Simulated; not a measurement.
Ni: single-point calculation

- system: Ni (1 atom in the cell)
- method: DFT, PBE, plane waves, PAW, spin-polarised

The structure derives from a Materials Project entry. Figures and captions count atoms from 1; the log counts them from 0 in places.

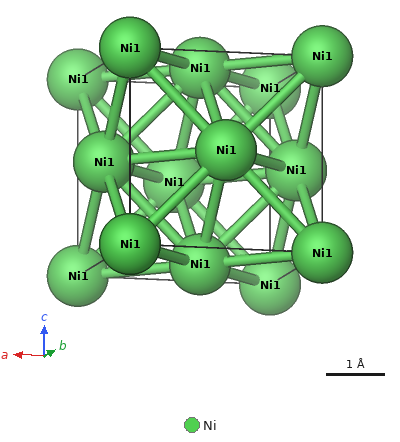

*The input geometry (ball-and-stick view of the cell 4 times as large as that of the calculation, set on its symmetry axes, seen at an oblique angle; atoms are numbered from 1 in the order of the input).*

Near neighbours in the crystal (not all of them lie inside the picture): Ni has 12 Ni at 2.46 Å.

The input
```yaml
crystal:
  lattice:
    - [0.0, 1.73757293, 1.73757293]
    - [1.73757293, 0.0, 1.73757293]
    - [1.73757293, 1.73757293, 0.0]
  atoms:
    - { symbol: Ni, position: [0.0, 0.0, 0.0], spin: 2.0 }
basis:
  ecutwfc: 420
kpoints:
  mp_grid: { grid: [8, 8, 8] }
hamiltonian:
  xc: pbe
scf:
  occupations: { method: gaussian, width: 0.1 }
  lower_state_search: "off"
output:
  forces: true
  stress: true
  eigenvalues: true
  populations: true
magnetization:
  spin_polarized: true
```

Run on 4 threads of Intel Xeon @ 2.70GHz, 189 GiB of memory available, shared host.

Launch command:
```bash
dft run input.yaml --threads 4 --pin off --max-ram 8192MiB --backend cpu --events-out ev --progress --plain --runs-dir out
```

The program's output
```
Engine: dft, x86_64-unknown-linux-gnu
Pseudopotentials: kind: paw
Pseudopotential: Ni, paw, valence charge 18, recommended cutoff 420 eV (normal), Ni.paw
Functional definition: PBE
  parameter kappa = 0.804
  parameter beta = 0.06672455060314922
  exchange = pbe_x(kappa = kappa, mu = beta*pi^2/3)
  correlation = pbe_c(beta = beta)
Crystal: 1 atoms, lattice volume = 10.492 Å³
Basis set: ecut = 420 eV, 181 PW (Γ), exchange–correlation on 36×36×36 points (8 copies of the dense FFT grid, shifted against one another)
Bands: 14, of which v1, the nominal top of the filled ones, is band 9 counted from 1 (8 counted from 0)
Symmetry: 48 space group operations
Space group: Fm-3m (ITA 225), of the structure as read, at distance tolerance 2.2e-5 Å
Magnetic group: BNS 225.116 (UNI 1618), of the structure as read, at distance tolerance 2.2e-5 Å
k-points: 29 of 512
Non-local potential: Ni, projectors of the file, l = 0: 3, l = 1: 2, l = 2: 3, l = 3: 1
PAW form: soft (Blöchl's): semilocal exchange-correlation on the pseudo side does not see the compensation charge
PAW one-centre angular grid: Ni, 590 points (default); XC on 64 Gauss nodes
Initial density: superposition of atomic densities (chi_scale 0.1, normalization cell)
Starting moments: Σ|m| = 2 μB on 1 of 1 site
Initial wavefunctions: pseudopotential atomic-orbital guess
Functional: x = pbe(κ = 0.804, μ = 0.2195149727645171), c = pbe(β = 0.06672455060314922)
iter 1 solved again at ethr=3.86e-5 eV; its pass at ethr=3.10e-3 eV (dr2=6.95e-3 eV) is discarded
SCF iter   1: F=—  HF=-5839.404379 eV  |F-HF|=—  |Δ(HF+E_count)|=         —  Δρ=1.38e-1 (↑1.32e-1 ↓1.38e-1)  dr2=6.81e-3  dr2_m=1.74e0  M=0.852 μB ∫|m|=0.981 μB  β_m=0.30  ethr=3.86e-5  ⟨swp⟩=1.0  Hψ=5497  notcnv=0
Mixer restart at iter 1: flushing history
preconditioner: auto → none  [metal: Δε(μ)=0.033 eV  Ē_g=17.227 eV  σ=0.100 eV  W_gap=0.18  n_scr=0 (ndim 8)  ℏωp=36.3 eV  f_vac=0.000  D(μ)=2.12/eV (n_scr^D=50)]
spin-set hold released at iteration 1 (the charge has settled, or the pull on large starting moments outlasts its swing): the magnetisation degrees of freedom join the quasi-Newton model from the next iteration; the mixer history was flushed
SCF iter   2: F=—  HF=-5839.535794 eV  |F-HF|=—  |Δ(HF+E_count)|=   1.31e-1  Δρ=1.13e-1 (↑1.01e-1 ↓1.13e-1)  dr2=8.53e-3  dr2_m=1.10e0  M=0.775 μB ∫|m|=0.910 μB  β_m=0.56  ethr=3.78e-5  ⟨swp⟩=2.4  Hψ=1228  notcnv=0
SCF iter   3: F=—  HF=-5839.755524 eV  |F-HF|=—  |Δ(HF+E_count)|=   2.20e-1  Δρ=3.58e-2 (↑2.31e-2 ↓3.58e-2)  dr2=1.87e-1  dr2_m=6.28e-3  M=0.699 μB ∫|m|=0.795 μB  β_m=0.44  ethr=3.78e-5  ⟨swp⟩=2.4  Hψ=1694  notcnv=0
SCF iter   4: F=—  HF=-5839.710144 eV  |F-HF|=—  |Δ(HF+E_count)|=   4.54e-2  Δρ=1.62e-2 (↑1.57e-2 ↓1.62e-2)  dr2=1.19e-4  dr2_m=2.42e-2  M=0.699 μB ∫|m|=0.788 μB  β_m=0.49  ethr=3.78e-5  ⟨swp⟩=2.0  Hψ=1939  notcnv=0  defer=17
SCF iter   5: F=—  HF=-5839.715341 eV  |F-HF|=—  |Δ(HF+E_count)|=   5.20e-3  Δρ=3.87e-3 (↑2.00e-3 ↓3.87e-3)  dr2=2.30e-4  dr2_m=8.26e-4  M=0.699 μB ∫|m|=0.792 μB  β_m=0.74  ethr=6.60e-7  ⟨swp⟩=2.0  Hψ=1436  notcnv=0  defer=17
SCF iter   6: F=—  HF=-5839.715627 eV  |F-HF|=—  |Δ(HF+E_count)|=   2.86e-4  Δρ=3.01e-3 (↑1.30e-3 ↓3.01e-3)  dr2=2.37e-4  dr2_m=4.20e-4  M=0.699 μB ∫|m|=0.781 μB  β_m=0.79  ethr=6.60e-7  ⟨swp⟩=1.5  Hψ=1062  notcnv=0  defer=17
SCF iter   7: F=—  HF=-5839.715664 eV  |F-HF|=—  |Δ(HF+E_count)|=   3.69e-5  Δρ=1.22e-3 (↑3.88e-4 ↓1.22e-3)  dr2=5.83e-5  dr2_m=5.27e-5  M=0.699 μB ∫|m|=0.781 μB  β_m=0.83  ethr=6.60e-7  ⟨swp⟩=1.0  Hψ=788  notcnv=0  defer=17
SCF iter   8: F=—  HF=-5839.715664 eV  |F-HF|=—  |Δ(HF+E_count)|=   3.79e-7  Δρ=2.65e-4 (↑8.89e-5 ↓2.65e-4)  dr2=2.75e-6  dr2_m=2.57e-6  M=0.699 μB ∫|m|=0.781 μB  β_m=0.91  ethr=3.24e-7  ⟨swp⟩=2.0  Hψ=1026  notcnv=0  defer=17
iter 9 did not close the SCF: its close was put off for a magnetic moment that had not settled (scf_convergence_deferred on its scf_iter line)
SCF iter   9: F=-5839.715664 eV  HF=-5839.715664 eV  |F-HF|=2.65e-8  |Δ(HF+E_count)|=   4.08e-8  Δρ=3.24e-5 (↑1.13e-5 ↓3.24e-5)  dr2=4.30e-8  dr2_m=3.90e-8  M=0.699 μB ∫|m|=0.781 μB  β_m=0.96  ethr=5.56e-10  ⟨swp⟩=4.7  Hψ=3451  notcnv=0
SCF iter  10: F=-5839.715664 eV  HF=-5839.715664 eV  |F-HF|=3.12e-10  |Δ(HF+E_count)|=   2.22e-9  Δρ=2.23e-6 (↑9.09e-7 ↓2.23e-6)  dr2=4.31e-10  dr2_m=9.69e-11  M=0.699 μB ∫|m|=0.781 μB  ethr=2.39e-10  ⟨swp⟩=2.2  Hψ=2461  notcnv=0
SCF 1 converged in 10 iterations: F = -5839.715664 eV  dr2 = 4.31e-10
  greatest PAW one-centre occupation: 1.001 electrons in one spin orbital (limit 2), on the Ni atom at site 0 (counted from 0), in its partial waves of l = 1
```

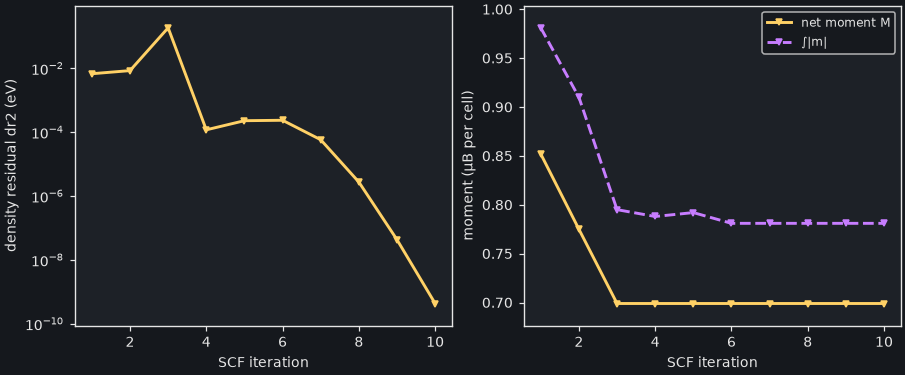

*Convergence of the self-consistent field: density residual dr2 and magnetic moment against the SCF iteration.*

The residual comes down, with one marked jump up, by a factor of about 20, at step 3. The net moment goes from 0.9 to 0.7 μB per cell.

```
SCF converged after 10 iterations
Magnetization: 0.6992 μB (9.3496 up, 8.6504 down)
Absolute magnetization: 0.7818 μB (∫|ρ↑−ρ↓|, with the PAW one-centre terms)
Spin contamination: 0.0063 ħ² per cell (⟨S²⟩ above its minimum at these occupations)
Per-site moments (μB) at R_I (Å): [(0.7352166383206812, 1.0136359213275723)]
Free energy (F): -5839.715664 eV
Harris-Foulkes:  -5839.715664 eV  (|F-HF|=3.12e-10)
Internal energy: -5839.706363 eV  (E = F + TS)
E sigma→0 (E₀):  -5839.711014 eV
Entropy (-TS):   -0.009301 eV (-9.301 meV/atom)
Fermi energy:    19.027250 eV
--- Per-component energies (eV) ---
  E_band       = -271.016604
  E_kinetic    = 282.695599
  E_local      = -3375.977756  (includes V_loc(G=0)·N_el)
  E_nonlocal   = 634.890959
  E_hartree    = 1410.541935
  E_xc         = -85.199289
  E_vxc        = -109.892439  (∫ρ·V_xc dr)
  E_paw        = -1629.002525  (= ΣΔE_a)
  E_vpaw       = -523.818968  (= ΣTr[D̂ρ^β])
  E_aug_tail   = 0.000546  (compensation charges beyond the density's cutoff)
  E_ewald      = -3077.655833
  E_smearing   = -0.009301  (= −TS)
  E_closure    = 0.000000  (closes the sum)
  Σ components = -5839.715664   (vs F -5839.715664, Δ=0.00e0)
--- Forces (eV/Å), atoms counted from 1 ---
  atom   1  Ni    -0.00000000     0.00000000     0.00000000
  max |Σ_I F_I| component: 8.22e-32 eV/Å
--- Stress (GPa, compression-positive) ---
        8.479911      -0.000000      -0.000000
        0.000000       8.479911      -0.000000
       -0.000000       0.000000       8.479911
  P = ⅓ Tr σ = 8.4799 GPa (84.799 kbar)
--- Band table (eV; the first three rows and the last of 58) ---
  k-point 0 ↑: bands = ["-84.7795", "-45.0174", "-45.0174", "-45.0174", "9.6376", "16.4169", "16.4169", "16.4169", "17.6635", "17.6635", "42.8093", "47.0569", "47.0569", "47.0569"]
  k-point 1 ↑: bands = ["-84.7737", "-45.0543", "-45.0227", "-45.0227", "10.2571", "16.2644", "16.5443", "16.5443", "17.6182", "17.6182", "40.0682", "43.9688", "45.9677", "45.9677"]
  k-point 2 ↑: bands = ["-84.7597", "-45.1426", "-45.0354", "-45.0354", "11.9222", "16.0726", "16.6571", "16.6571", "17.7342", "17.7342", "33.7020", "42.9600", "44.8551", "44.8551"]
  k-point 28 ↓: bands = ["-83.8052", "-44.2874", "-44.2874", "-44.2151", "15.4250", "16.4014", "16.4014", "18.2297", "19.4625", "27.0970", "27.0970", "29.3586", "30.5759", "49.7452"]
--- Löwdin populations: 1 site ---
  site symbol       q [e]    m [muB]
     0     Ni     17.7751     0.7296
  spilling = 0.012497 (of n_electrons = 18.000000)
```

File populations.tsv
```
# site	symbol	l	j	q_up	q_dn
# orbitals = lowdin
# n_electrons = 18.000000
# spilling = 0.012497
0	Ni	0_3S	-	0.997789	0.997871
0	Ni	0_4S	-	0.477232	0.481376
0	Ni	1_3P	-	2.999076	2.998945
0	Ni	2_3D	-	4.778211	4.044560
```

Results in brief

- outcome: converged
- space group (tolerance 0.01 Å): Fm-3m (225)
- electrons treated: 18
- free energy: −5839.7157 eV
- Fermi energy: 19.027 eV
- gap on the k-point mesh: none (metallic)
- net moment of the cell: 0.70 μB
- integrated absolute moment: 0.78 μB
- pressure: 8.48 GPa
- largest force (length of the vector): under 0.001 eV/Å
- wall time: 0.98 s (CPU time 2.1 s)
- peak memory: 0.29 GiB

These settings are looser than, or depart from, a standard set-up, so the numbers are not reference values for this system. The k-point mesh is coarse (a preliminary or cheap run), so energies and forces are approximate.
